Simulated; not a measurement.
**Mg_i (void) (+2) in a 128-atom cell of C (Fd-3m)**

One charge state (+2) of a interstitial in C (Fd-3m), run in a cell of 128 host atoms with 1 Mg put in.

Main program and level: unnamed code; plane-wave PAW DFT, PBEsol; relaxation and single points of a defect supercell at fixed charge in a uniform background.

## 1. The structure

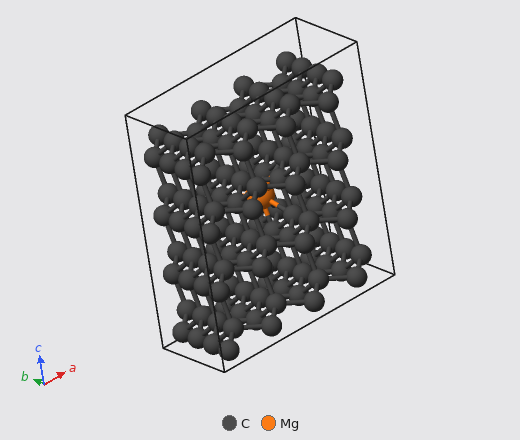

The starting structure, seen slightly off an axis (carbon dark grey, magnesium orange).

The cell holds 129 atoms: 128 C and 1 Mg. Its edges and angles: a = 10.052 Å, b = 10.052 Å, c = 10.052 Å, α = 60.0°, β = 60.0°, γ = 60.0°. It derives from C (space group Fd-3m). Nearest the centre at fractional (0.188, 0.688, 0.688): Mg129 at 0.00 Å, C61 at 1.54 Å, C55 at 1.54 Å, C31 at 1.54 Å, C63 at 1.54 Å, C54 at 1.78 Å, C56 at 1.78 Å, C62 at 1.78 Å. The cell carries charge +2.

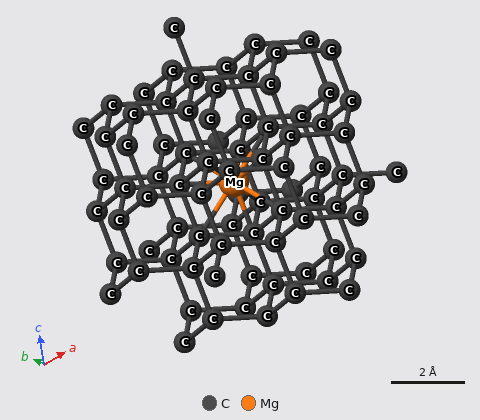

The atoms within 5 Å of the centre.

Known beforehand: the electronic dielectric constant, 5.87, and the static one, 5.87, from a response run on this crystal (DFPT, PBEsol) at that run's own cell.

The cell's shortest repeat is 10.1 Å.

## 2. Relaxing the atoms, PBEsol

Random displacements of about 0.05 Å break the site symmetry at the start, so that the relaxation can reach a distorted minimum if there is one. Forces are taken at one point at (¼, ¼, ¼). The cell holds 2 electrons fewer than the neutral one, with a uniform background that keeps it neutral on the whole.

Input file qp2.relax/input.yaml:

```yaml
crystal:
  lattice:
    - [0.0, 7.10752372, 7.10752372]
    - [7.10752372, 0.0, 7.10752372]
    - [7.10752372, 7.10752372, 0.0]
  atoms:
    - { symbol: C, position: [0.0, 0.0, 0.0] }
    - { symbol: C, position: [0.0625, 0.0625, 0.0625] }
[... 2 atom lines left out ...]
    - { symbol: C, position: [0.0, 0.0, 0.5] }
    - { symbol: C, position: [0.0625, 0.0625, 0.5625] }
    - { symbol: C, position: [0.0, 0.0, 0.75] }
[... 9 atom lines left out ...]
    - { symbol: C, position: [0.0, 0.5, 0.0] }
    - { symbol: C, position: [0.0625, 0.5625, 0.0625] }
[... 3 atom lines left out ...]
    - { symbol: C, position: [0.0625, 0.5625, 0.5625] }
    - { symbol: C, position: [0.0, 0.5, 0.75] }
    - { symbol: C, position: [0.0625, 0.5625, 0.8125] }
    - { symbol: C, position: [0.0, 0.75, 0.0] }
[... 3 atom lines left out ...]
    - { symbol: C, position: [0.0, 0.75, 0.5] }
    - { symbol: C, position: [0.0625, 0.8125, 0.5625] }
    - { symbol: C, position: [0.0, 0.75, 0.75] }
    - { symbol: C, position: [0.0625, 0.8125, 0.8125] }
[... 2 atom lines left out ...]
    - { symbol: C, position: [0.25, 0.0, 0.25] }
[... 1 atom line left out ...]
    - { symbol: C, position: [0.25, 0.0, 0.5] }
[... 1 atom line left out ...]
    - { symbol: C, position: [0.25, 0.0, 0.75] }
[... 1 atom line left out ...]
    - { symbol: C, position: [0.25, 0.25, 0.0] }
[... 5 atom lines left out ...]
    - { symbol: C, position: [0.25, 0.25, 0.75] }
    - { symbol: C, position: [0.3125, 0.3125, 0.8125] }
    - { symbol: C, position: [0.25, 0.5, 0.0] }
[... 3 atom lines left out ...]
    - { symbol: C, position: [0.25, 0.5, 0.5] }
    - { symbol: C, position: [0.3125, 0.5625, 0.5625] }
    - { symbol: C, position: [0.25, 0.5, 0.75] }
    - { symbol: C, position: [0.3125, 0.5625, 0.8125] }
    - { symbol: C, position: [0.25, 0.75, 0.0] }
[... 1 atom line left out ...]
    - { symbol: C, position: [0.25, 0.75, 0.25] }
    - { symbol: C, position: [0.3125, 0.8125, 0.3125] }
    - { symbol: C, position: [0.25, 0.75, 0.5] }
    - { symbol: C, position: [0.3125, 0.8125, 0.5625] }
    - { symbol: C, position: [0.25, 0.75, 0.75] }
    - { symbol: C, position: [0.3125, 0.8125, 0.8125] }
[... 14 atom lines left out ...]
    - { symbol: C, position: [0.5, 0.25, 0.75] }
[... 5 atom lines left out ...]
    - { symbol: C, position: [0.5, 0.5, 0.5] }
    - { symbol: C, position: [0.5625, 0.5625, 0.5625] }
    - { symbol: C, position: [0.5, 0.5, 0.75] }
[... 3 atom lines left out ...]
    - { symbol: C, position: [0.5, 0.75, 0.25] }
[... 1 atom line left out ...]
    - { symbol: C, position: [0.5, 0.75, 0.5] }
[... 1 atom line left out ...]
    - { symbol: C, position: [0.5, 0.75, 0.75] }
[... 6 atom lines left out ...]
    - { symbol: C, position: [0.8125, 0.0625, 0.5625] }
    - { symbol: C, position: [0.75, 0.0, 0.75] }
[... 10 atom lines left out ...]
    - { symbol: C, position: [0.8125, 0.5625, 0.0625] }
[... 6 atom lines left out ...]
    - { symbol: C, position: [0.75, 0.75, 0.0] }
[... 5 atom lines left out ...]
    - { symbol: C, position: [0.75, 0.75, 0.75] }
    - { symbol: C, position: [0.8125, 0.8125, 0.8125] }
    - { symbol: Mg, position: [0.1875, 0.6875, 0.6875] }
  host:
    repeats: [4, 4, 4]
    atoms:
      - { symbol: C, position: [0.0, 0.0, 0.0] }
      - { symbol: C, position: [0.25, 0.25, 0.25] }
total_charge: 2
basis:
  ecutwfc: 420
  xc_grid: 2
hamiltonian:
  xc: pbesol
  pseudopotentials: { kind: paw, paw: { folder: soft_1 }, xc_functional: pbe }
kpoints:
  mp_grid: { grid: [1, 1, 1], shift: [0.25, 0.25, 0.25] }
scf:
  occupations: { method: fixed }
  max_iter: 100
output:
  forces: true
  charged_corrections:
    epsilon: 5.87
    static_epsilon: 5.87
    defect_position: [0.1875, 0.6875, 0.6875]
relax:
  f_tol: 0.02
  max_steps: 80
  random_displacement: { amplitude: 0.05, seed: 9306 }
checkpoint:
  write: "../qp2.relax.run"
  compress: false
  write_wavefunctions: true
  write_every: 100000
```

Run with:

```bash
$ dft run input.yaml --threads 4 --pin off --max-ram 7536MiB --backend cpu --events-out ev --progress --plain --runs-dir out
```

Numbers of over 12 decimals in the logs are rounded to 6 here.

Output:

```text
[... repeated set-up lines and file paths are left out, and long positions are rounded to six places ...]
Engine: dft, aarch64-unknown-linux-gnu
Pseudopotentials: kind: paw
Pseudopotential: C, paw, valence charge 4, recommended cutoff 420 eV (normal), soft_1/C.paw
Pseudopotential: Mg, paw, valence charge 10, recommended cutoff 420 eV (normal), soft_1/Mg.paw
Functional definition: PBEsol
  exchange = pbesol_x
  correlation = pbesol_c
Crystal: 129 atoms, lattice volume = 718.100 Å³
Basis set: ecut = 420 eV, 14163 PW (Γ), exchange–correlation on 144×144×144 points (8 copies of the dense FFT grid, shifted against one another)
Bands: 389, of which v1, the nominal top of the filled ones, is band 260 counted from 1 (259 counted from 0)
Symmetry: 1 space group operations
k-points: 1
Non-local potential: C, projectors of the file, l = 0: 2, l = 1: 2, l = 2: 1
Non-local potential: Mg, projectors of the file, l = 0: 3, l = 1: 2, l = 2: 1
PAW form: soft (Blöchl's): semilocal exchange-correlation on the pseudo side does not see the compensation charge
PAW frozen core: C, regenerated for the run's functional, and the local potential with it (the file was generated under x = pbe(κ = 0.804, μ = 0.219515), c = pbe(β = 0.066725))
PAW frozen core: Mg, regenerated for the run's functional, and the local potential with it (the file was generated under x = pbe(κ = 0.804, μ = 0.219515), c = pbe(β = 0.066725))
PAW one-centre angular grid: C, 110 points (default); XC on 64 Gauss nodes
PAW one-centre angular grid: Mg, 110 points (default); XC on 64 Gauss nodes
Initial density: superposition of atomic densities (chi_scale 0.1, normalization cell, long waves kept (reshape's long-wave potential 0.32 eV rms))
Initial wavefunctions: pseudopotential atomic-orbital guess
Functional: x = pbesol(κ = 0.804, μ = 0.123457), c = pbesol(β = 0.046)
SCF iter   1: F=—  HF=-33527.139488 eV  |F-HF|=—  |Δ(HF+E_count)|=         —  Δρ=1.45e-1  dr2=1.19e2  ethr=3.10e-3  ⟨swp⟩=5.0  Hψ=1318  notcnv=0  defer=126
preconditioner: auto → Resta (q_TF=auto, 2.585 Å⁻¹)  ε∞=4.3  [insulator: Δε(μ)=2.933 eV  Ē_g=17.151 eV  n_scr=180 (ndim 8)  ℏωp=31.4 eV  f_vac=0.000  ε∞_Penn≈4.3]
SCF iter   2: F=—  HF=-33494.683582 eV  |F-HF|=—  |Δ(HF+E_count)|=    3.25e1  Δρ=7.77e-2  dr2=3.33e1  ethr=3.10e-3  ⟨swp⟩=3.0  Hψ=665  notcnv=0  defer=126
SCF iter   3: F=—  HF=-33481.931127 eV  |F-HF|=—  |Δ(HF+E_count)|=    1.28e1  Δρ=8.59e-3  dr2=3.83e-1  ethr=3.10e-3  ⟨swp⟩=4.0  Hψ=531  notcnv=0  defer=126
SCF iter   4: F=—  HF=-33481.980849 eV  |F-HF|=—  |Δ(HF+E_count)|=   4.97e-2  Δρ=2.93e-3  dr2=2.97e-2  ethr=7.36e-5  ⟨swp⟩=3.0  Hψ=529  notcnv=0  defer=127
SCF iter   5: F=—  HF=-33482.000397 eV  |F-HF|=—  |Δ(HF+E_count)|=   1.95e-2  Δρ=5.58e-4  dr2=1.63e-3  ethr=5.71e-6  ⟨swp⟩=2.0  Hψ=597  notcnv=0  defer=127
SCF iter   6: F=—  HF=-33482.000168 eV  |F-HF|=—  |Δ(HF+E_count)|=   2.29e-4  Δρ=1.09e-4  dr2=5.63e-5  ethr=3.14e-7  ⟨swp⟩=2.0  Hψ=525  notcnv=0  defer=127
SCF iter   7: F=-33482.000198 eV  HF=-33482.000199 eV  |F-HF|=4.50e-7  |Δ(HF+E_count)|=   3.11e-5  Δρ=2.46e-5  dr2=2.59e-6  ethr=1.92e-9  ⟨swp⟩=5.0  Hψ=1176  notcnv=0
SCF 1 converged in 7 iterations: F = -33482.000198 eV  dr2 = 2.59e-6
  greatest PAW one-centre occupation: 1.010 electrons in one spin orbital (limit 2), on the Mg atom at site 128 (counted from 0), in its partial waves of l = 1
relax step   1: F+E_penalty+E_count = -33482.00019848 eV  Δ(F+E_penalty+E_count) = +0.000e0 eV  max|allowed force component| = 1.336e1 eV/Å  Δτ_max = 0.0000 Å  (7 SCF iters, dr2 threshold 1.00e-5 eV, accepted)
[... the SCF cycles and remarks between the steps are left out from here to the last step ...]
relax step   2: F+E_penalty+E_count = -33492.55056930 eV  Δ(F+E_penalty+E_count) = -1.055e1 eV  max|allowed force component| = 7.134e0 eV/Å  Δτ_max = 0.1150 Å  (5 SCF iters, dr2 threshold 1.00e-4 eV, accepted)
relax step   3: F+E_penalty+E_count = -33496.26072884 eV  Δ(F+E_penalty+E_count) = -3.710e0 eV  max|allowed force component| = 4.715e-1 eV/Å  Δτ_max = 0.1434 Å  (5 SCF iters, dr2 threshold 1.00e-4 eV, accepted)
relax step   4: F+E_penalty+E_count = -33496.28211136 eV  Δ(F+E_penalty+E_count) = -2.138e-2 eV  max|allowed force component| = 1.148e-1 eV/Å  Δτ_max = 0.0131 Å  (4 SCF iters, dr2 threshold 1.39e-5 eV, accepted)
relax step   5: F+E_penalty+E_count = -33496.27358672 eV  Δ(F+E_penalty+E_count) = +8.525e-3 eV  max|allowed force component| = 1.246e-1 eV/Å  Δτ_max = 0.0122 Å  (5 SCF iters, dr2 threshold 8.24e-7 eV, rejected (line search))
relax step   6: F+E_penalty+E_count = -33496.28363448 eV  Δ(F+E_penalty+E_count) = -1.523e-3 eV  max|allowed force component| = 6.620e-2 eV/Å  Δτ_max = 0.0038 Å  (5 SCF iters, accepted)
SCF iter   1: F=—  HF=-33496.284525 eV  |F-HF|=—  |Δ(HF+E_count)|=         —  Δρ=2.48e-4  dr2=2.95e-4  ethr=4.74e-7  ⟨swp⟩=5.0  Hψ=736  notcnv=0  defer=127
SCF iter   2: F=—  HF=-33496.284444 eV  |F-HF|=—  |Δ(HF+E_count)|=   8.06e-5  Δρ=1.27e-4  dr2=5.90e-5  ethr=5.67e-8  ⟨swp⟩=2.0  Hψ=400  notcnv=0  defer=127
SCF iter   3: F=—  HF=-33496.283726 eV  |F-HF|=—  |Δ(HF+E_count)|=   7.18e-4  Δρ=2.03e-5  dr2=2.03e-6  ethr=1.13e-8  ⟨swp⟩=2.0  Hψ=524  notcnv=0  defer=124
SCF iter   4: F=-33496.283726 eV  HF=-33496.283726 eV  |F-HF|=2.39e-8  |Δ(HF+E_count)|=   4.27e-7  Δρ=4.12e-6  dr2=8.73e-8  ethr=1.92e-11  ⟨swp⟩=3.0  Hψ=1437  notcnv=0
SCF 7 converged in 4 iterations: F = -33496.283726 eV  dr2 = 8.73e-8
relax step   7: F+E_penalty+E_count = -33496.28372573 eV  Δ(F+E_penalty+E_count) = -9.126e-5 eV  max|allowed force component| = 1.819e-2 eV/Å  Δτ_max = 0.0040 Å  (4 SCF iters, accepted)
NSCF: frozen V_eff on 1 k-points
the band table was solved once a step of the walk had ended and its energy, with any forces and stress, was formed, with the checks that follow a solve (1872 applications of the Hamiltonian). They found nothing against the state; [...]
SCF converged after 4 iterations
Free energy (F): -33496.283726 eV
Harris-Foulkes:  -33496.283726 eV  (|F-HF|=2.39e-8)
Internal energy: -33496.283726 eV  (E = F + TS)
E sigma→0 (E₀):  -33496.283726 eV
Fermi energy:    13.560879 eV
--- Per-component energies (eV) ---
  E_band       = 2083.299927
  E_kinetic    = 11603.285995
  E_local      = -8701.650920  (includes V_loc(G=0)·N_el)
  E_nonlocal   = 3134.849304
  E_hartree    = 2312.037433
  E_xc         = -6093.256831
  E_vxc        = -7550.143791  (∫ρ·V_xc dr)
  E_paw        = -12581.560019  (= ΣΔE_a)
  E_vpaw       = -1027.117380  (= ΣTr[D̂ρ^β])
  E_aug_tail   = 0.002398  (compensation charges beyond the density's cutoff)
  E_ewald      = -23172.750810
  E_core_change = 2.759725  (= ΣΔE_core)
  E_smearing   = -0.000000  (= −TS)
  E_closure    = 0.000000  (closes the sum)
  E_deformation_potential = 44.292759  (in the stress; not in F)
  Σ components = -33496.283726   (vs F -33496.283726, Δ=0.00e0)
--- Forces (eV/Å), atoms counted from 1 ---
  atom   1  C      0.00369245    -0.00951465    -0.00961471
  atom   2  C     -0.00606893     0.00921107     0.00817851
  [... 27 atoms left out ...]
  atom  30  C     -0.00621793     0.00273966     0.00070227
  atom  31  C     -0.01081736    -0.00053277    -0.00727115
  atom  32  C     -0.00287020     0.01248682     0.01121703
  [... 21 atoms left out ...]
  atom  54  C     -0.00488057    -0.00678492     0.00392831
  atom  55  C      0.01066591    -0.01818927     0.00589702
  atom  56  C      0.00758012     0.00653138     0.01049436
  [... 4 atoms left out ...]
  atom  61  C     -0.00541477    -0.00242539    -0.01381426
  atom  62  C      0.00558145     0.00914056     0.00349402
  atom  63  C      0.01415571     0.01487926     0.00639204
  [... 65 atoms left out ...]
  atom 129  Mg    -0.00852921    -0.00317475    -0.00845254
  max |Σ_I F_I| component: 1.09e-4 eV/Å
--- Charged-cell corrections in eV (Makov–Payne, q = +2.000 e, ε = 5.870) ---
  F (periodic)     = -33496.283726  (uncorrected; the corrections below are reported, never added to it)
  E_corr1          = +1.582420  (monopole, q²α_M/2εL)
  F Makov-Payne    = -33494.701306  (F + E_corr1; no measured alignment; for a localised charge, not one spread in a band: unchecked)
  no potential alignment in this run, which stands beside a crystal: run the host's input off dft write-host-input, and read the two finished runs by dft place-levels (neither reads a slab, a wire or a sheet, whose cell leaves a vacuum)
--- Band table (eV) ---
  k-point 0: bands = ["-61.7059", "-28.7858", "-28.7777", "-28.7775", [... 381 left out ...] "24.6194", "24.7029", "24.7046", "24.7066"]
--- Relaxed structure (7 steps of the walk, 6 accepted, 0 SCFs on fresh bases) ---
  F+E_penalty+E_count = -33496.28372573 eV   max|allowed force component| = 1.819e-2 eV/Å
  atoms:
    - { symbol: C, position: [-3.7206530167736504e-5, 0.000349, 0.000542] }
    - { symbol: C, position: [0.062689, 0.062494, 0.062690] }
    [... 27 atoms left out ...]
    - { symbol: C, position: [0.053831, 0.821147, 0.553500] }
    - { symbol: C, position: [-0.021908, 0.757077, 0.757217] }
    - { symbol: C, position: [0.054086, 0.821553, 0.821711] }
    [... 21 atoms left out ...]
    - { symbol: C, position: [0.321700, 0.553250, 0.553527] }
    - { symbol: C, position: [0.257643, 0.477489, 0.757231] }
    - { symbol: C, position: [0.322106, 0.553520, 0.821706] }
    [... 4 atoms left out ...]
    - { symbol: C, position: [0.257603, 0.757053, 0.477762] }
    - { symbol: C, position: [0.322087, 0.821529, 0.553747] }
    - { symbol: C, position: [0.258141, 0.757589, 0.757713] }
    [... 65 atoms left out ...]
    - { symbol: Mg, position: [0.188075, 0.687502, 0.687751] }
```

It took 97 s on 4 threads of Arm Neoverse V2, shared host; peak memory 1.9 GiB.

Relaxation path:

```tsv
step	energy less that of the first step (eV)	largest force component (eV/Å)
1	0.0000	13.3596
2	-10.5504	7.1342
3	-14.2605	0.4715
4	-14.2819	0.1148
5	-14.2734	0.1246
6	-14.2834	0.0662
7	-14.2835	0.0182
```

Relaxation step 5 was tried and not accepted.

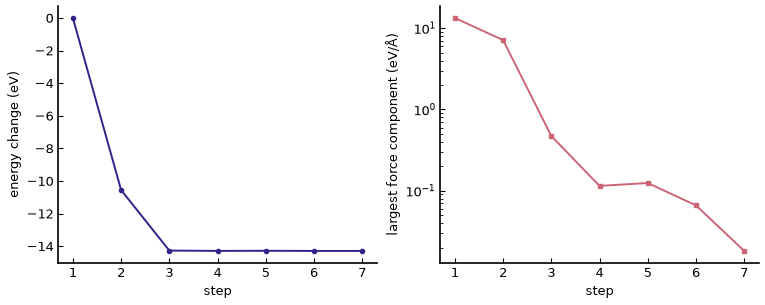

Energy and largest force along the relaxation.

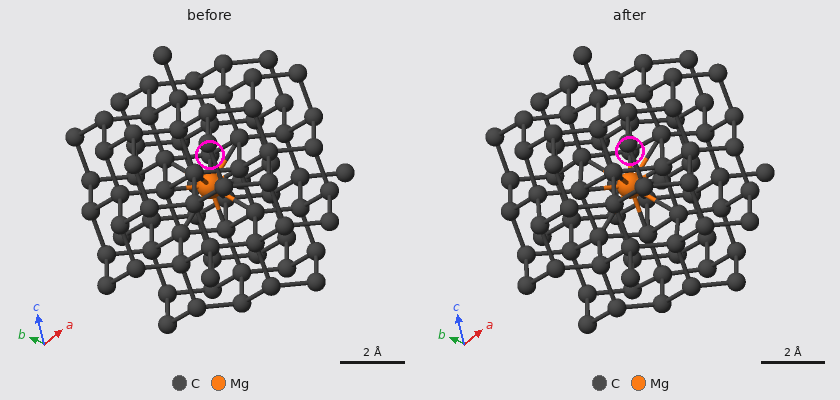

Before and after: the atoms that start within 5 Å of the centre. C63, which moves most, is ringed if it is among them.

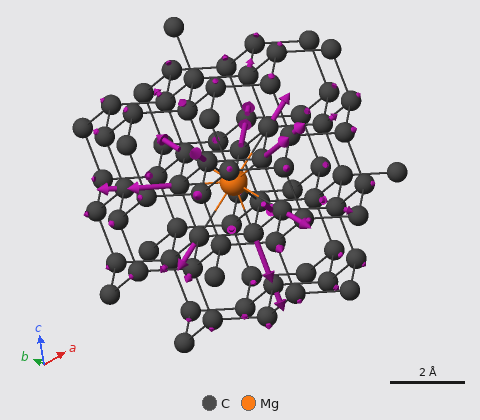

Displacements in the relaxation from the typed sites near the centre, exaggerated, the mean shift taken out; the longest in the cell stands for 0.19 Å.

The atoms that moved most (Å, from the sites as typed, ahead of the random displacement, the mean shift of all atoms taken out):

```tsv
atom	dx	dy	dz	length
C63	0.110	0.109	0.110	0.190
C55	-0.108	0.102	-0.108	0.184
C31	0.102	-0.108	-0.107	0.183
C61	-0.107	-0.107	0.102	0.183
C32	0.131	0.002	0.003	0.131
C62	0.003	0.003	0.130	0.131
C56	0.002	0.130	0.003	0.130
C24	-0.002	-0.002	-0.129	0.129
```

The largest force component ends at 0.0182 eV/Å, within the tolerance of 0.02 eV/Å. The energy fell by 14.28 eV, counted from the randomly displaced start.

Neighbours of Mg129 at the end:

```tsv
atom	distance (Å)
C31	1.723
C61	1.723
C55	1.724
C63	1.724
C56	1.905
C32	1.905
C62	1.905
C24	1.908
C54	1.908
C30	1.908
```

[end of part 1 of 2]

[Logs are printed without paths, hosts, clocks, repeated set-up lines and the standing remarks that a program may print on its own settings, such as how far it seeks lower states.]

[Hosts, paths, dates, database ids (printed as entryN), source tags and the programs' standing remarks are cut or masked in the printed files.]

[A defect's name tells the site on which it was built; relaxed atoms can leave that site.]

[For some hosts the program warned that the k-mesh of the response run may be too coarse for force constants and the static dielectric constant; such warnings are not shown here.]
